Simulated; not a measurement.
# Charge state −1 of V_O-Zn_Mg in MgO (Fm-3m)

One charge state (−1) of a complex in MgO (Fm-3m), run in a cell of 54 host atoms with 1 site emptied and Zn put on another atom's site.

Method: plane-wave PAW DFT, r2SCAN; relaxation and single points of a defect supercell at fixed charge in a uniform background.

**1. The starting structure**

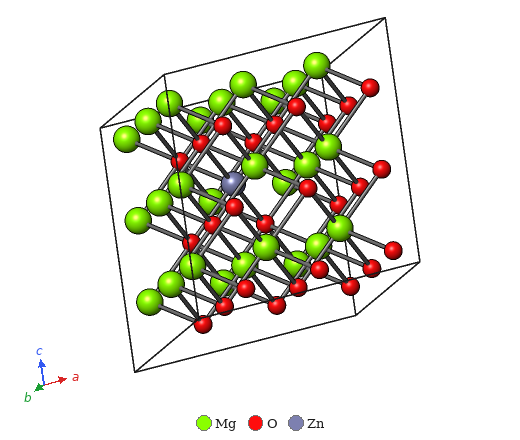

The starting structure, seen slightly off an axis (magnesium green, oxygen red, zinc blue).

The cell holds 53 atoms: 26 Mg, 26 O and 1 Zn. Its edges and angles: a = 8.925 Å, b = 8.925 Å, c = 8.925 Å, α = 60.0°, β = 60.0°, γ = 60.0°. It derives from MgO (space group Fm-3m). Nearest the centre at fractional (0.417, 0.583, 0.583): Zn34 at 1.05 Å, Mg28 at 2.35 Å, Mg32 at 2.35 Å, O12 at 2.35 Å, Mg46 at 2.35 Å, Mg50 at 2.35 Å, O29 at 2.35 Å, O16 at 2.35 Å. The cell carries charge −1.

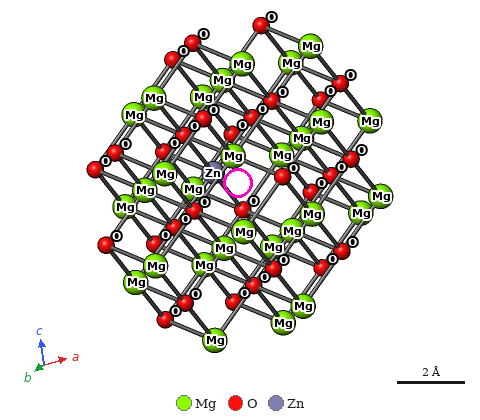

The atoms within 5 Å of the centre. A ring marks the centre wherever it is empty.

As a file:

```xyz
53
Lattice="0.0000 6.3112 6.3112 6.3112 0.0000 6.3112 6.3112 6.3112 0.0000" Properties=species:S:1:pos:R:3 pbc="T T T"
Mg    0.0000    0.0000    0.0000
O     2.1037    2.1037    2.1037
Mg    2.1037    2.1037    0.0000
O     4.2075    4.2075    2.1037
Mg    4.2075    4.2075    0.0000
O     6.3112    6.3112    2.1037
Mg    2.1037    0.0000    2.1037
O     4.2075    2.1037    4.2075
Mg    4.2075    2.1037    2.1037
O     6.3112    4.2075    4.2075
Mg    6.3112    4.2075    2.1037
O     8.4150    6.3112    4.2075
Mg    4.2075    0.0000    4.2075
O     6.3112    2.1037    6.3112
Mg    6.3112    2.1037    4.2075
O     8.4150    4.2075    6.3112
Mg    8.4150    4.2075    4.2075
O    10.5187    6.3112    6.3112
Mg    0.0000    2.1037    2.1037
O     2.1037    4.2075    4.2075
Mg    2.1037    4.2075    2.1037
O     4.2075    6.3112    4.2075
Mg    4.2075    6.3112    2.1037
O     6.3112    8.4150    4.2075
Mg    2.1037    2.1037    4.2075
O     4.2075    4.2075    6.3112
Mg    4.2075    4.2075    4.2075
Mg    6.3112    6.3112    4.2075
O     8.4150    8.4150    6.3112
Mg    4.2075    2.1037    6.3112
O     6.3112    4.2075    8.4150
Mg    6.3112    4.2075    6.3112
O     8.4150    6.3112    8.4150
Zn    8.4150    6.3112    6.3112
O    10.5187    8.4150    8.4150
Mg    0.0000    4.2075    4.2075
O     2.1037    6.3112    6.3112
Mg    2.1037    6.3112    4.2075
O     4.2075    8.4150    6.3112
Mg    4.2075    8.4150    4.2075
O     6.3112   10.5187    6.3112
Mg    2.1037    4.2075    6.3112
O     4.2075    6.3112    8.4150
Mg    4.2075    6.3112    6.3112
O     6.3112    8.4150    8.4150
Mg    6.3112    8.4150    6.3112
O     8.4150   10.5187    8.4150
Mg    4.2075    4.2075    8.4150
O     6.3112    6.3112   10.5187
Mg    6.3112    6.3112    8.4150
O     8.4150    8.4150   10.5187
Mg    8.4150    8.4150    8.4150
O    10.5187   10.5187   10.5187
```

Screening for the image-charge correction: ε∞ = 3.24, ε0 = 10.37, from a response run on this crystal (DFPT, PBEsol) at that run's own cell.

The cell's shortest repeat is 8.9 Å.

The run is spin-polarised, with the moment locked to 1 μB.

**2. Geometry, r2SCAN**

Random displacements of about 0.05 Å break the site symmetry at the start, so that the relaxation can reach a distorted minimum if there is one. Forces are taken at one point at (¼, ¼, ¼). The cell holds 1 electron more than the neutral one, with a uniform background that keeps it neutral on the whole. The electron count is odd, so at least one spin is unpaired; this run locks the moment at 1 μB.

Contents of qm1_M1.relax/input.yaml:

```yaml
crystal:
  lattice:
    - [0.0, 2.10374764, 2.10374764]
    - [2.10374764, 0.0, 2.10374764]
    - [2.10374764, 2.10374764, 0.0]
  atoms:
    - { symbol: Mg, position: [0.0, 0.0, 0.0] }
    - { symbol: O, position: [0.5, 0.5, 0.5] }
  supercell: [3, 3, 3]
  defects: [{ vacancy: 27 }, { substitution: { at: 34, symbol: Zn } }]
total_charge: -1
basis:
  ecutwfc: 500
  xc_grid: 2
hamiltonian:
  xc: r2scan
  pseudopotentials: { kind: paw, paw: { folder: soft_1 } }
kpoints:
  mp_grid: { grid: [1, 1, 1], shift: [0.25, 0.25, 0.25] }
magnetization:
  spin_polarized: true
  initial_magnetization: 1
  spin_locking: { lock_magnetization: hard }
scf:
  occupations: { method: fixed }
  max_iter: 60
output:
  forces: true
  charged_corrections:
    epsilon: 3.24
    static_epsilon: 10.37
    defect_position: [0.416667, 0.583333, 0.583333]
relax:
  f_tol: 0.02
  max_steps: 80
  random_displacement: { amplitude: 0.05, seed: 3537 }
checkpoint:
  write: "../qm1_M1.relax.run"
  compress: false
  write_wavefunctions: true
  write_every: 100000
```

On the command line:

```
> dft run input.yaml --threads 4 --pin off --max-ram 15073MiB --backend cpu --events-out ev --progress --plain --runs-dir out
```

Numbers of over 12 decimals in the logs are rounded to 6 here.

The log of the run:

```text
[... repeated set-up lines and file paths are left out, and long positions are rounded to six places ...]
Warning: This run holds its total moment fixed (magnetization.spin_locking.lock_magnetization: hard) and mixes its density by anderson or broyden (scf.mixing.algorithm, typed or taken by auto). [...]
Engine: dft, aarch64-unknown-linux-gnu
Pseudopotentials: kind: paw
Pseudopotential: Mg, paw, valence charge 10, recommended cutoff 500 eV (meta_gga), soft_1/Mg.paw
Pseudopotential: O, paw, valence charge 6, recommended cutoff 500 eV (meta_gga), soft_1/O.paw
Pseudopotential: Zn, paw, valence charge 12, recommended cutoff 500 eV (meta_gga), soft_1/Zn.paw
Functional definition: r2SCAN
  parameter k0 = 0.174
  parameter k1 = 0.065
  parameter a1 = 4.9479
  exchange = r2scan_x(k0 = k0, k1 = k1, a1 = a1)
  correlation = r2scan_c
Crystal: 53 atoms, lattice volume = 502.776 Å³
Basis set: ecut = 500 eV, 12675 PW (Γ), exchange–correlation on 144×144×144 points (8 copies of the dense FFT grid, shifted against one another)
Bands: 268, of which v1, the nominal top of the filled ones, is band 215 counted from 1 (214 counted from 0)
Symmetry: 1 space group operations
k-points: 1
Non-local potential: Mg, projectors of the file, l = 0: 3, l = 1: 2, l = 2: 1
Non-local potential: O, projectors of the file, l = 0: 2, l = 1: 2, l = 2: 1
Non-local potential: Zn, projectors of the file, l = 0: 2, l = 1: 2, l = 2: 3, l = 3: 1
PAW form: soft (Blöchl's): semilocal exchange-correlation on the pseudo side does not see the compensation charge
PAW frozen core: Mg, regenerated for the run's functional (the file was generated under x = pbe(κ = 0.804, μ = 0.219515), c = pbe(β = 0.066725))
PAW frozen core: O, regenerated for the run's functional (the file was generated under x = pbe(κ = 0.804, μ = 0.219515), c = pbe(β = 0.066725))
PAW frozen core: Zn, regenerated for the run's functional (the file was generated under x = pbe(κ = 0.804, μ = 0.219515), c = pbe(β = 0.066725))
PAW one-centre angular grid: Mg, 302 points (default); XC on 224 Gauss nodes
PAW one-centre angular grid: O, 302 points (default); XC on 160 Gauss nodes
PAW one-centre angular grid: Zn, 590 points (default); XC on 160 Gauss nodes
Initial density: superposition of atomic densities (chi_scale 0.1, normalization cell, long waves kept (reshape's long-wave potential 0.30 eV rms))
Starting moments: Σ|m| = 1 μB on 53 of 53 sites
Initial wavefunctions: pseudopotential atomic-orbital guess
Functional: x = r2scan, c = r2scan; τ floored in thin density (d = 2e-4 eV/Å³)
SCF iter   1: F=—  HF=-68253.188261 eV  |F-HF|=—  |Δ(HF+E_count)|=         —  Δρ=3.96e-2 (↑3.60e-2 ↓3.96e-2)  dr2=1.64e1  dr2_τ=4.13e-1  dr2_m=2.81e-2  M=1.000 μB ∫|m|=1.002 μB  β_m=1.20  ethr=3.10e-3  ⟨swp⟩=5.0  Hψ=1554  notcnv=0  defer=100
preconditioner: auto → Resta (q_TF=auto, 2.657 Å⁻¹)  ε∞=3.1  [insulator: Δε(μ)=0.640 eV  Ē_g=16.794 eV  n_scr=168 (ndim 8)  ℏωp=24.6 eV  f_vac=0.000  ε∞_Penn≈3.1]
spin=Collinear: Resta preconditioning applied to the charge; magnetization (m = ρ↑ − ρ↓) channel mixes plain (no charge-response kernel on spin).
SCF iter   2: F=—  HF=-68258.675408 eV  |F-HF|=—  |Δ(HF+E_count)|=    5.49e0  Δρ=2.60e-2 (↑2.60e-2 ↓2.54e-2)  dr2=8.50e0  dr2_τ=7.72e-2  dr2_m=1.76e-3  M=1.000 μB ∫|m|=1.054 μB  β_m=1.20  ethr=3.10e-3  ⟨swp⟩=2.0  Hψ=750  notcnv=0  defer=100  κ⁻¹=1.0e0(r=1)
SCF iter   3: F=—  HF=-68261.823691 eV  |F-HF|=—  |Δ(HF+E_count)|=    3.15e0  Δρ=9.57e-3 (↑8.73e-3 ↓9.57e-3)  dr2=1.20e0  dr2_τ=2.05e-2  dr2_m=6.31e-3  M=1.000 μB ∫|m|=1.100 μB  β_m=1.20  ethr=1.98e-3  ⟨swp⟩=2.5  Hψ=853  notcnv=0  defer=100  κ⁻¹=1.1e-1(r=2)
SCF iter   4: F=—  HF=-68262.796834 eV  |F-HF|=—  |Δ(HF+E_count)|=   9.73e-1  Δρ=4.06e-3 (↑3.82e-3 ↓4.06e-3)  dr2=1.84e-1  dr2_τ=2.90e-3  dr2_m=2.32e-3  M=1.000 μB ∫|m|=1.069 μB  β_m=1.20  ethr=2.81e-4  ⟨swp⟩=3.0  Hψ=926  notcnv=0  defer=102  κ⁻¹=1.3e-2(r=3)
SCF iter   5: F=—  HF=-68262.874076 eV  |F-HF|=—  |Δ(HF+E_count)|=   7.72e-2  Δρ=2.12e-3 (↑2.12e-3 ↓2.00e-3)  dr2=5.33e-2  dr2_τ=8.29e-4  dr2_m=7.61e-4  M=1.000 μB ∫|m|=1.042 μB  β_m=1.20  ethr=4.29e-5  ⟨swp⟩=3.5  Hψ=830  notcnv=0  defer=103  κ⁻¹=4.3e-3(r=4)
SCF iter   6: F=—  HF=-68262.904477 eV  |F-HF|=—  |Δ(HF+E_count)|=   3.04e-2  Δρ=7.47e-4 (↑6.99e-4 ↓7.47e-4)  dr2=5.77e-3  dr2_τ=1.08e-4  dr2_m=3.29e-4  M=1.000 μB ∫|m|=1.037 μB  β_m=1.20  ethr=1.24e-5  ⟨swp⟩=3.0  Hψ=873  notcnv=0  defer=103  κ⁻¹=1.3e-3(r=5)
SCF iter   7: F=—  HF=-68262.910376 eV  |F-HF|=—  |Δ(HF+E_count)|=   5.90e-3  Δρ=3.66e-4 (↑3.66e-4 ↓3.58e-4)  dr2=1.59e-3  dr2_τ=2.77e-5  dr2_m=2.25e-5  M=1.000 μB ∫|m|=1.041 μB  β_m=1.20  ethr=1.34e-6  ⟨swp⟩=3.0  Hψ=750  notcnv=0  defer=103  κ⁻¹=1.4e-4(r=6)
SCF iter   8: F=—  HF=-68262.912185 eV  |F-HF|=—  |Δ(HF+E_count)|=   1.81e-3  Δρ=1.67e-4 (↑1.65e-4 ↓1.67e-4)  dr2=3.88e-4  dr2_τ=6.87e-6  dr2_m=1.39e-6  M=1.000 μB ∫|m|=1.043 μB  β_m=1.20  ethr=3.72e-7  ⟨swp⟩=3.0  Hψ=828  notcnv=0  defer=103  κ⁻¹=1.4e-5(r=7)
SCF iter   9: F=—  HF=-68262.912692 eV  |F-HF|=—  |Δ(HF+E_count)|=   5.07e-4  Δρ=8.78e-5 (↑8.78e-5 ↓7.96e-5)  dr2=7.61e-5  dr2_τ=1.25e-6  dr2_m=1.23e-6  M=1.000 μB ∫|m|=1.043 μB  β_m=1.20  ethr=9.05e-8  ⟨swp⟩=2.0  Hψ=858  notcnv=0  defer=103  κ⁻¹=7.1e-6(r=8)
SCF iter  10: F=—  HF=-68262.912827 eV  |F-HF|=—  |Δ(HF+E_count)|=   1.35e-4  Δρ=3.43e-5 (↑3.05e-5 ↓3.43e-5)  dr2=1.14e-5  dr2_τ=1.26e-7  dr2_m=1.58e-7  M=1.000 μB ∫|m|=1.043 μB  β_m=1.20  ethr=1.77e-8  ⟨swp⟩=2.0  Hψ=658  notcnv=0  defer=103  κ⁻¹=1.1e-6(r=8)
SCF iter  11: F=—  HF=-68262.912832 eV  |F-HF|=—  |Δ(HF+E_count)|=   5.41e-6  Δρ=2.17e-5 (↑2.17e-5 ↓1.80e-5)  dr2=4.53e-6  dr2_τ=4.90e-8  dr2_m=4.49e-8  M=1.000 μB ∫|m|=1.043 μB  β_m=1.20  ethr=2.33e-9  ⟨swp⟩=4.0  Hψ=1377  notcnv=0  κ⁻¹=1.3e-6(r=8)
SCF iter  12: F=-68262.912833 eV  HF=-68262.912833 eV  |F-HF|=3.52e-7  |Δ(HF+E_count)|=   5.61e-7  Δρ=5.49e-6 (↑5.49e-6 ↓5.15e-6)  dr2=2.83e-7  dr2_τ=5.26e-9  dr2_m=2.44e-8  M=1.000 μB ∫|m|=1.043 μB  ethr=1.06e-9  ⟨swp⟩=4.0  Hψ=1191  notcnv=0
SCF 1 converged in 12 iterations: F = -68262.912833 eV  dr2 = 2.83e-7
  greatest PAW one-centre occupation: 1.000 electrons in one spin orbital (limit 2), on the Mg atom at site 37 (counted from 0), in its partial waves of l = 0
relax step   1: F+E_penalty+E_count = -68262.91283325 eV  Δ(F+E_penalty+E_count) = +0.000e0 eV  max|allowed force component| = 1.293e0 eV/Å  Δτ_max = 0.0000 Å  (12 SCF iters, dr2 threshold 1.00e-5 eV, accepted)
[... the SCF cycles and remarks between the steps are left out from here to the last step ...]
[...]
SCF iter   2: F=—  HF=-68264.382732 eV  |F-HF|=—  |Δ(HF+E_count)|=   2.30e-4  Δρ=1.57e-4 (↑1.57e-4 ↓1.50e-4)  dr2=2.93e-4  dr2_τ=5.35e-6  dr2_m=8.15e-7  M=1.000 μB ∫|m|=1.125 μB  β_m=1.20  ethr=1.27e-7  ⟨swp⟩=2.0  Hψ=892  notcnv=0  defer=103  κ⁻¹=1.0e0(r=1)
SCF iter   3: F=—  HF=-68264.382765 eV  |F-HF|=—  |Δ(HF+E_count)|=   3.28e-5  Δρ=9.44e-5 (↑8.99e-5 ↓9.44e-5)  dr2=1.11e-4  dr2_τ=1.89e-6  dr2_m=1.36e-7  M=1.000 μB ∫|m|=1.125 μB  β_m=1.20  ethr=6.83e-8  ⟨swp⟩=2.0  Hψ=580  notcnv=0  defer=99  κ⁻¹=3.7e-2(r=2)
SCF iter   4: F=—  HF=-68264.382805 eV  |F-HF|=—  |Δ(HF+E_count)|=   3.97e-5  Δρ=2.60e-5 (↑2.55e-5 ↓2.60e-5)  dr2=9.37e-6  dr2_τ=1.38e-7  dr2_m=2.77e-7  M=1.000 μB ∫|m|=1.125 μB  β_m=1.20  ethr=2.59e-8  ⟨swp⟩=2.0  Hψ=854  notcnv=0  defer=98  κ⁻¹=3.3e-3(r=3)
SCF iter   5: F=—  HF=-68264.383364 eV  |F-HF|=—  |Δ(HF+E_count)|=   5.60e-4  Δρ=1.24e-5 (↑1.24e-5 ↓1.24e-5)  dr2=2.92e-6  dr2_τ=2.99e-8  dr2_m=2.99e-8  M=1.000 μB ∫|m|=1.125 μB  β_m=1.20  ethr=2.18e-9  ⟨swp⟩=3.0  Hψ=614  notcnv=0  defer=98  κ⁻¹=8.5e-4(r=4)
SCF iter   6: F=—  HF=-68264.383365 eV  |F-HF|=—  |Δ(HF+E_count)|=   6.62e-7  Δρ=6.87e-6 (↑6.10e-6 ↓6.87e-6)  dr2=7.93e-7  dr2_τ=7.52e-9  dr2_m=1.87e-8  M=1.000 μB ∫|m|=1.125 μB  β_m=1.20  ethr=6.80e-10  ⟨swp⟩=2.0  Hψ=717  notcnv=0  defer=98  κ⁻¹=3.7e-4(r=5)
SCF iter   7: F=—  HF=-68264.383365 eV  |F-HF|=—  |Δ(HF+E_count)|=   3.07e-7  Δρ=3.13e-6 (↑3.13e-6 ↓2.71e-6)  dr2=1.11e-7  dr2_τ=1.94e-9  dr2_m=1.69e-9  M=1.000 μB ∫|m|=1.125 μB  β_m=1.20  ethr=1.85e-10  ⟨swp⟩=2.0  Hψ=727  notcnv=0  defer=98  κ⁻¹=4.7e-5(r=6)
SCF iter   8: F=-68264.383365 eV  HF=-68264.383365 eV  |F-HF|=9.17e-9  |Δ(HF+E_count)|=   4.63e-8  Δρ=1.56e-6 (↑1.46e-6 ↓1.56e-6)  dr2=2.94e-8  dr2_τ=5.20e-10  dr2_m=3.24e-10  M=1.000 μB ∫|m|=1.125 μB  ethr=2.33e-11  ⟨swp⟩=4.0  Hψ=1383  notcnv=0
SCF 8 converged in 8 iterations: F = -68264.383365 eV  dr2 = 2.94e-8
relax step   8: F+E_penalty+E_count = -68264.38336546 eV  Δ(F+E_penalty+E_count) = -9.628e-4 eV  max|allowed force component| = 1.997e-2 eV/Å  Δτ_max = 0.0079 Å  (8 SCF iters, accepted)
NSCF: frozen V_eff on 1 k-points
the band table was solved once a step of the walk had ended and its energy, with any forces and stress, was formed, with the checks that follow a solve (2171 applications of the Hamiltonian). They found nothing against the state; [...]
iter 1 solved again at ethr=6.83e-12 eV; its pass at ethr=3.10e-3 eV (dr2=2.93e-8 eV) is discarded
SCF iter   1: F=—  HF=-68264.383365 eV  |F-HF|=—  |Δ(HF+E_count)|=         —  Δρ=1.56e-6 (↑1.46e-6 ↓1.56e-6)  dr2=2.94e-8  dr2_τ=5.20e-10  dr2_m=3.23e-10  M=1.000 μB ∫|m|=1.125 μB  β_m=1.20  ethr=6.83e-12  ⟨swp⟩=1.0  Hψ=1494  notcnv=0
SCF iter   2: F=-68264.383365 eV  HF=-68264.383365 eV  |F-HF|=5.81e-9  |Δ(HF+E_count)|=   7.44e-9  Δρ=1.11e-6 (↑1.11e-6 ↓1.09e-6)  dr2=1.66e-8  dr2_τ=2.81e-10  dr2_m=3.09e-11  M=1.000 μB ∫|m|=1.125 μB  ethr=6.83e-12  ⟨swp⟩=3.0  Hψ=976  notcnv=0
SCF 9 converged in 2 iterations: F = -68264.383365 eV  dr2 = 1.66e-8
NSCF: frozen V_eff on 1 k-points
the band table was solved once a step of the walk had ended and its energy, with any forces and stress, was formed, with the checks that follow a solve (1574 applications of the Hamiltonian). They found nothing against the state; [...]
SCF converged after 2 iterations
Stability not checked: this state was not tested for a lower state beside it, because the mixer in use, unlike msr1, does not test its closes by its own steps (another_mixer; see scf.mixing.algorithm and scf.lower_state_search)
Magnetization: 1.0000 μB (215.0000 up, 214.0000 down)
Absolute magnetization: 1.1264 μB (∫|ρ↑−ρ↓|, with the PAW one-centre terms)
Spin contamination: 0.0087 ħ² per cell (⟨S²⟩ above its minimum at these occupations)
Per-site moments (μB) at R_I (Å): [(0.00181934, 0.831414), (0.000260893, 0.866963), (0.000646535, 0.829805), [... 50 left out ...]
Free energy (F): -68264.383365 eV
Harris-Foulkes:  -68264.383365 eV  (|F-HF|=5.81e-9)
Internal energy: -68264.383365 eV  (E = F + TS)
E sigma→0 (E₀):  -68264.383365 eV
Fermi energy:    13.143820 (↑ 13.143820, ↓ 9.633468) eV
--- Per-component energies (eV) ---
  E_band       = -8109.144052
  E_kinetic    = 6523.982574
  E_local      = -46163.718545  (includes V_loc(G=0)·N_el)
  E_nonlocal   = 7242.868825
  E_hartree    = 15461.846263
  E_xc         = -2645.569736
  E_vxc        = -3761.523726  (∫ρ·V_xc dr)
  E_paw        = -14114.515809  (= ΣΔE_a)
  E_vpaw       = -3113.735807  (= ΣTr[D̂ρ^β])
  E_aug_tail   = 0.007176  (compensation charges beyond the density's cutoff)
  E_vtau       = 239.284064  (kinetic-family band-sum trace: ∫τ·v_τ [+ j·A + Jᵃ·Aᵃ] dr)
  E_ewald      = -34567.589617
  E_core_change = -1.694496  (= ΣΔE_core)
  E_smearing   = -0.000000  (= −TS)
  E_closure    = -0.000000  (closes the sum)
  E_deformation_potential = -18.126379  (in the stress; not in F)
  Σ components = -68264.383365   (vs F -68264.383365, Δ=0.00e0)
--- Forces (eV/Å), atoms counted from 1 ---
  atom   1  Mg     0.00403285     0.00134906     0.00494750
  atom   2  O     -0.00102650    -0.00021055     0.00213570
  [... 9 atoms left out ...]
  atom  12  O      0.00170727     0.00724530     0.00242892
  [... 3 atoms left out ...]
  atom  16  O      0.00269471     0.00240675     0.00638430
  [... 8 atoms left out ...]
  atom  25  Mg     0.00461871    -0.01526379    -0.01801483
  [... 2 atoms left out ...]
  atom  28  Mg     0.01634419    -0.00712182    -0.01122060
  atom  29  O      0.00057250    -0.00675493     0.00256497
  [... 2 atoms left out ...]
  atom  32  Mg     0.01420935    -0.01205408    -0.00951671
  atom  33  O      0.00235715     0.00087203    -0.00662629
  atom  34  Zn    -0.00089755    -0.01651985    -0.02019547
  [... 11 atoms left out ...]
  atom  46  Mg    -0.01007764     0.00657357     0.00461297
  [... 3 atoms left out ...]
  atom  50  Mg    -0.01381801     0.00481389     0.00655244
  [... 3 atoms left out ...]
  max |Σ_I F_I| component: 2.29e-2 eV/Å
--- Charged-cell corrections in eV (Makov–Payne, q = -1.000 e, ε = 10.370) ---
  F (periodic)     = -68264.383365  (uncorrected; the corrections below are reported, never added to it)
  E_corr1          = +0.252188  (monopole, q²α_M/2εL)
  F Makov-Payne    = -68264.131177  (F + E_corr1; no measured alignment; for a localised charge, not one spread in a band: unchecked)
  no potential alignment in this run, which stands beside a crystal: run the host's input off dft write-host-input, and read the two finished runs by dft place-levels (neither reads a slab, a wire or a sheet, whose cell leaves a vacuum)
--- Band table (eV) ---
  k-point 0 ↑: bands = ["-67.4789", "-67.4777", "-67.4631", "-67.4617", [... 260 left out ...] "21.0708", "21.1655", "21.3204", "21.3538"]
  k-point 0 ↓: bands = ["-67.4785", "-67.4773", "-67.4628", "-67.4614", [... 260 left out ...] "21.1039", "21.2246", "21.3493", "21.3857"]
--- Relaxed structure (8 steps of the walk, 7 accepted, 0 SCFs on fresh bases) ---
  F+E_penalty+E_count = -68264.38336546 eV   max|allowed force component| = 1.997e-2 eV/Å
  atoms:
    - { symbol: Mg, position: [0.000566, -0.000166, 0.000101] }
    - { symbol: O, position: [0.165978, 0.167126, 0.167382] }
    [... 9 atoms left out ...]
    - { symbol: O, position: [0.156697, 0.493645, 0.841967] }
    [... 3 atoms left out ...]
    - { symbol: O, position: [0.156700, 0.841760, 0.493836] }
    [... 8 atoms left out ...]
    - { symbol: Mg, position: [0.333711, 0.336368, -0.001327] }
    [... 2 atoms left out ...]
    - { symbol: Mg, position: [0.330546, 0.330704, 0.668067] }
    - { symbol: O, position: [0.509500, 0.488186, 0.850738] }
    [... 2 atoms left out ...]
    - { symbol: Mg, position: [0.330565, 0.667854, 0.330936] }
    - { symbol: O, position: [0.509544, 0.850515, 0.488369] }
    - { symbol: Zn, position: [0.366859, 0.633417, 0.633595] }
    [... 11 atoms left out ...]
    - { symbol: Mg, position: [0.666503, 0.333281, 0.672864] }
    [... 3 atoms left out ...]
    - { symbol: Mg, position: [0.666486, 0.672660, 0.333540] }
    [... 3 atoms left out ...]
```

Elapsed: 3.3 min, on 4 threads of Arm Neoverse V2, shared host; peak memory 2.4 GiB.

(Part 1 of 2 ends here.)

[Logs are printed without paths, hosts, clocks, repeated set-up lines and the standing remarks that a program may print on its own settings, such as how far it seeks lower states.]

[Hosts, paths, dates, database ids (printed as entryN), source tags and the programs' standing remarks are cut or masked in the printed files.]

[A defect's name tells the site on which it was built; relaxed atoms can leave that site.]

[For some hosts the program warned that the k-mesh of the response run may be too coarse for force constants and the static dielectric constant; such warnings are not shown here.]
